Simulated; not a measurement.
# The self-interstitial Mg_i (4-fold void) in MgSc2S4 (Fd-3m) at charge +1, part 2 of 2

How does the lattice of MgSc2S4 (Fd-3m) respond to Mg_i (4-fold void) at charge +1, and which states lie at the filling edge? The model is a cell of 56 host atoms with 1 Mg put in.

Plane-wave PAW DFT, PBEsol; relaxation and single points of a defect supercell at fixed charge in a uniform background.

So far: Set-up; Relaxing the atoms, PBEsol.

## (3) Single point on the relaxed structure

Level of this step: plane-wave PAW DFT, PBEsol; single point of a charged defect supercell on the structure relaxed with PBEsol.

The relaxed structure is kept and the sampling changed to a 2×2×2 shifted mesh. This run also reports how far each state near the gap is spread, and the spin density at the nuclei.

The sampling is now a 2×2×2 shifted mesh.

File qp1_M1.point/input.yaml:

```yaml
crystal:
  checkpoint: "../qp1_M1.relax.run"
  host: checkpoint
total_charge: 1
basis:
  ecutwfc: 420
  xc_grid: 2
hamiltonian:
  xc: pbesol
kpoints:
  mp_grid: { grid: [2, 2, 2], shift: [0.5, 0.5, 0.5] }
magnetization:
  spin_polarized: true
  initial_magnetization: 1
  spin_locking: { lock_magnetization: hard }
scf:
  occupations: { method: fermi_dirac, width: 0.01 }
  max_iter: 80
output:
  forces: true
  eigenvalues: true
  charged_corrections:
    epsilon: 6.61
    static_epsilon: 15.67
    defect_position: [0.161988, 0.125, 0.088012]
  eigenstates: { localisation: true }
  populations: true
  efg: {}
checkpoint:
  read: "../qp1_M1.relax.run"
  write: "../qp1_M1.point.run"
  compress: false
  write_wavefunctions: false
  write_every: 100000
```

Started as:

```sh
$ dft run input.yaml --threads 4 --pin off --max-ram 14131MiB --backend cpu --events-out ev --progress --plain --runs-dir out
```

Numbers of over 12 decimals in the logs are rounded to 6 here.

Output:

```text
[...]
crystal.checkpoint: the structure is that of <dir>, a `relax` run, at its step 6: its result, under pbesol at a charge of 1 e; 57 atoms read, 0 with a starting moment; crystal.structure_sha256 for this input is
[...]
Crystal: 57 atoms, lattice volume = 1184.527 Å³
Basis set: ecut = 420 eV, 23031 PW (Γ), exchange–correlation on 144×144×144 points (8 copies of the dense FFT grid, shifted against one another)
Bands: 286, of which v1, the nominal top of the filled ones, is band 229 counted from 1 (228 counted from 0)
Symmetry: 1 space group operations
[...]
k-points: 4 of 8 (time reversal used)
[...]
Starting moments: Σ|m| = 1 μB on 57 of 57 sites; this step starts from the density that it was given
[...]
SCF iter   7: F=-79416.457546 eV  HF=-79416.457546 eV  |F-HF|=3.59e-9  |Δ(HF+E_count)|=   6.89e-8  Δρ=5.50e-7 (↑5.50e-7 ↓4.69e-7)  dr2=1.89e-8  dr2_m=3.53e-10  M=1.000 μB ∫|m|=1.074 μB  ethr=2.19e-11  ⟨swp⟩=9.4  Hψ=8297  notcnv=0
SCF 1 converged in 7 iterations: F = -79416.457546 eV  dr2 = 1.89e-8
[...]
SCF converged after 7 iterations
Stability checked in part: among states of this total moment the steps that led to this state did not find it unstable. No probe was made; neither looks for a lower state of another moment (fixed_total_moment; see scf.lower_state_search)
Magnetization: 1.0000 μB (229.0000 up, 228.0000 down)
Absolute magnetization: 1.0746 μB (∫|ρ↑−ρ↓|, with the PAW one-centre terms)
[...]
Per-site moments (μB) at R_I (Å): [(0.00571527, 0.936638), (0.00585303, 0.997922), (0.00585858, 0.997993), [... 54 left out ...]
Free energy (F): -79416.457546 eV
[...]
Internal energy: -79416.457503 eV  (E = F + TS)
E sigma→0 (E₀):  -79416.457525 eV
Entropy (-TS):   -0.000043 eV (-0.001 meV/atom)
Fermi energy:    7.892013 (↑ 7.942487, ↓ 6.954152) eV
[...]
--- Forces (eV/Å), atoms counted from 1 ---
  atom   1  Mg    -0.00769110    -0.00936993    -0.01533967
  atom   2  Mg    -0.00119758     0.00102697    -0.00070645
  [... 2 atoms left out ...]
  atom   5  Mg     0.01451978     0.01274275     0.00701068
  [... 11 atoms left out ...]
  atom  17  Sc     0.00556095    -0.00026255    -0.00620952
  [... 7 atoms left out ...]
  atom  25  S     -0.01131452     0.02568273     0.02689337
  [... 9 atoms left out ...]
  atom  35  S      0.00736290    -0.02699934    -0.02607997
  [... 1 atom left out ...]
  atom  37  S      0.02722408     0.02683528    -0.00852073
  [... 8 atoms left out ...]
  atom  46  S     -0.02675546     0.00946127    -0.02561485
  [... 2 atoms left out ...]
  atom  49  S     -0.02511428    -0.02554563     0.01004481
  [... 3 atoms left out ...]
  atom  53  S      0.02635981    -0.00912754     0.02754482
  [... 3 atoms left out ...]
  atom  57  Mg    -0.00807849     0.00084322     0.00687194
  max |Σ_I F_I| component: 1.69e-6 eV/Å
--- PAW observables at the nuclei: V_zz in 10²¹ V/m², potentials from the cell's mean, atoms counted from 1 ---
  atom   1  Mg V_zz =    -2.322781   η = 0.0158   by run symmetry: allowed
            electrostatic potential = -1100.668544 V   contact ρ = 7763.927055 e/Å³   contact ρ_s (e/Å³): all electrons +0.289887, valence +0.288042
  [... 6 lines on atoms farther from the defect left out ...]
  atom   5  Mg V_zz =    -2.322582   η = 0.0158   by run symmetry: allowed
[...]
atom  17  Sc V_zz =    -0.830311   η = 0.1394   by run symmetry: allowed
[...]
atom  25  S  V_zz =    +3.608840   η = 0.7501   by run symmetry: allowed
[...]
atom  35  S  V_zz =    +3.611975   η = 0.7459   by run symmetry: allowed
[...]
atom  37  S  V_zz =    +3.611573   η = 0.7458   by run symmetry: allowed
[...]
atom  46  S  V_zz =    +3.608902   η = 0.7486   by run symmetry: allowed
[...]
atom  49  S  V_zz =    +3.610190   η = 0.7503   by run symmetry: allowed
[...]
atom  53  S  V_zz =    +3.612145   η = 0.7473   by run symmetry: allowed
[...]
atom  57  Mg V_zz =    +0.015936   η = 0.0085   by run symmetry: allowed
[...]
--- Charged-cell corrections in eV (Makov–Payne, q = +1.000 e, ε = 6.610 of the electrons, 15.670 with the ions) ---
[...]
E_corr1          = +0.292086  (monopole, q²α_M/2εL)
  F Makov-Payne    = n/a  (the rows are of the electrons' constant alone; dft place-levels tells what screens the charge)
[...]
--- Band table (eV; the first three rows and the last of 8) ---
[...]
[... further k-points left out ...]
--- Löwdin populations: 57 sites ---
  site symbol       q [e]    m [muB]
     0     Mg      8.5684     0.0130
     1     Mg      8.5640     0.0125
  [... 2 atoms left out ...]
     4     Mg      8.5684     0.0130
  [... 11 atoms left out ...]
    16     Sc     10.1939     0.0720
  [... 7 atoms left out ...]
    24      S      6.7831    -0.0015
  [... 9 atoms left out ...]
    34      S      6.7822    -0.0015
  [... 1 atom left out ...]
    36      S      6.7821    -0.0015
  [... 8 atoms left out ...]
    45      S      6.7827    -0.0015
  [... 2 atoms left out ...]
    48      S      6.7832    -0.0015
  [... 3 atoms left out ...]
    52      S      6.7827    -0.0015
  [... 3 atoms left out ...]
    56     Mg      8.5667     0.0136
  spilling = 0.005274 (of n_electrons = 457.000000)
```

Wall time 2.9 min (4 threads of Intel Xeon Platinum 8375C at 2.90GHz (Ice Lake), shared host); peak memory 6.3 GiB.

The column dr2 measures how far the density is from self-consistency, as an energy; F and HF (Harris–Foulkes) agree once it is small.

Under PBEsol at a 2×2×2 shifted mesh the largest force component on this structure is 0.03 eV/Å.

States next to the filling edge at the first k-point, on the run's own zero (eigenstates.tsv). The participation number counts the atoms that a state is spread over, of 57; bands count from 0.

```csv
spin,band,energy (eV),occupation,participation,largest share on,share
down,222,5.558,1.00,16.3,S36,0.10
down,223,5.588,1.00,29.6,S32,0.07
down,224,5.588,1.00,29.6,S32,0.07
down,225,5.703,1.00,32.2,S29,0.05
down,226,5.957,1.00,36.6,S32,0.04
down,227,5.957,1.00,36.6,S32,0.04
down,228,7.911,0.00,31.5,Sc9,0.06
down,229,8.084,0.00,29.8,Sc14,0.05
down,230,8.084,0.00,29.8,Sc22,0.05
down,231,8.250,0.00,30.9,Sc17,0.06
down,232,8.250,0.00,30.9,Sc14,0.06
up,223,5.583,1.00,29.6,S32,0.07
up,224,5.583,1.00,29.6,S32,0.07
up,225,5.698,1.00,32.1,S29,0.05
up,226,5.953,1.00,36.6,S32,0.04
up,227,5.954,1.00,36.6,S32,0.04
up,228,7.821,1.00,29.7,Sc9,0.07
up,229,8.059,0.00,29.5,Sc14,0.05
up,230,8.059,0.00,29.5,Sc22,0.05
up,231,8.207,0.00,30.5,Sc17,0.06
up,232,8.207,0.00,30.5,Sc14,0.06
up,233,8.322,0.00,32.3,Sc12,0.06
```

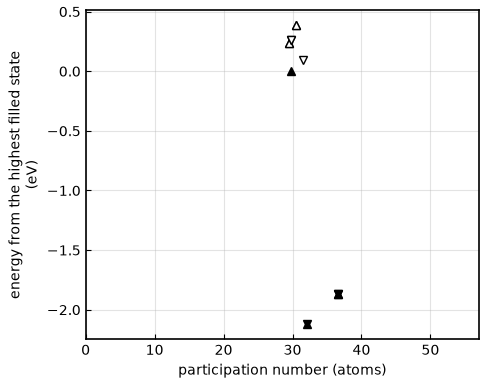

States next to the filling edge at the first k-point: energy against spread. Filled marks are occupied, open marks empty; triangles up and down are the spins.

Under PBEsol at the first k-point of a 2×2×2 shifted mesh, the highest filled state is spin up, spread over 30 of 57 atoms, and the lowest empty one, 0.09 eV above it, is spin down, spread over 31 of 57 atoms.

Valence electrons by atom (Löwdin), nearest atoms first, with the excess over far atoms of the same element, which can also hold differences between inequivalent host sites (the log counts sites from 0):

```csv
atom,distance from the centre (Å),electrons,excess
Mg57,0.54,8.567,0.003
S49,2.27,6.783,0.092
S25,2.27,6.783,0.092
S53,2.68,6.783,0.091
S46,2.68,6.783,0.091
Mg5,2.78,8.568,0.004
Mg1,2.78,8.568,0.004
S35,3.04,6.782,0.091
```

The largest moments in the atoms' spheres: Sc11 0.05, Sc9 0.05, Sc10 0.05, Sc19 0.04, Sc22 0.04, Sc17 0.04 μB.

Isotropic hyperfine couplings from the contact spin densities (Fermi contact term with core polarisation, no dipolar part), the largest:

```csv
atom,isotope,distance from the centre (Å),contact spin density (e/Å³),A (MHz)
Mg5,25Mg,2.78,0.290,-11.8
Mg1,25Mg,2.78,0.290,-11.8
Mg57,25Mg,0.54,0.266,-10.8
Mg4,25Mg,5.43,0.262,-10.6
Mg3,25Mg,5.79,0.262,-10.6
Mg6,25Mg,5.43,0.262,-10.6
Mg7,25Mg,5.79,0.262,-10.6
Mg2,25Mg,6.13,0.262,-10.6
Mg8,25Mg,6.14,0.262,-10.6
Sc16,45Sc,6.46,0.0239,3.9
```

## (4) Results

| Item | Value |
| --- | --- |
| charge | +1 |
| total moment | 1.00 μB, locked in the input |
| energy gained in the first finished relaxation of this state as set up | 2.67 eV, from the start as set up |
| largest displacement from the places given at the start | 0.53 Å |
| neighbours of Mg57 | S 2.62, S 2.62, S 2.62, S 2.62, S 2.63, S 2.63 Å |
| highest filled state at the first k-point | spin up, spread over 30 of 57 atoms |
| lowest empty state at the first k-point | 0.09 eV above it, spin down, spread over 31 of 57 atoms |

In words: At charge +1 the cell relaxes by 2.67 eV from its start (a figure that depends in part on that start) in its first finished relaxation; after the last one (PBEsol) atoms stand up to 0.53 Å from the places given at the start; at the first k-point the highest filled state is spread over 30 of 57 atoms and the lowest empty one lies 0.09 eV above it. The energy fell by 2.673 eV from the randomly displaced start; against the sites as typed, Mg57 ends farthest off, by 0.53 Å, once the mean shift is taken out. Under PBEsol the spin or a carrier reads as spread out; as far as it is, those hyperfine couplings shrink as the cell grows and aren't those of a centre alone. Limits: PBEsol makes the gap too small and tends to spread out bound carriers.

[Logs are printed without paths, hosts, clocks, repeated set-up lines and the standing remarks that a program may print on its own settings, such as how far it seeks lower states.]

[Hosts, paths, dates, database ids (printed as entryN), source tags and the programs' standing remarks are cut or masked in the printed files.]

[A defect's name tells the site on which it was built; relaxed atoms can leave that site.]

[For some hosts the program warned that the k-mesh of the response run may be too coarse for force constants and the static dielectric constant; such warnings are not shown here.]
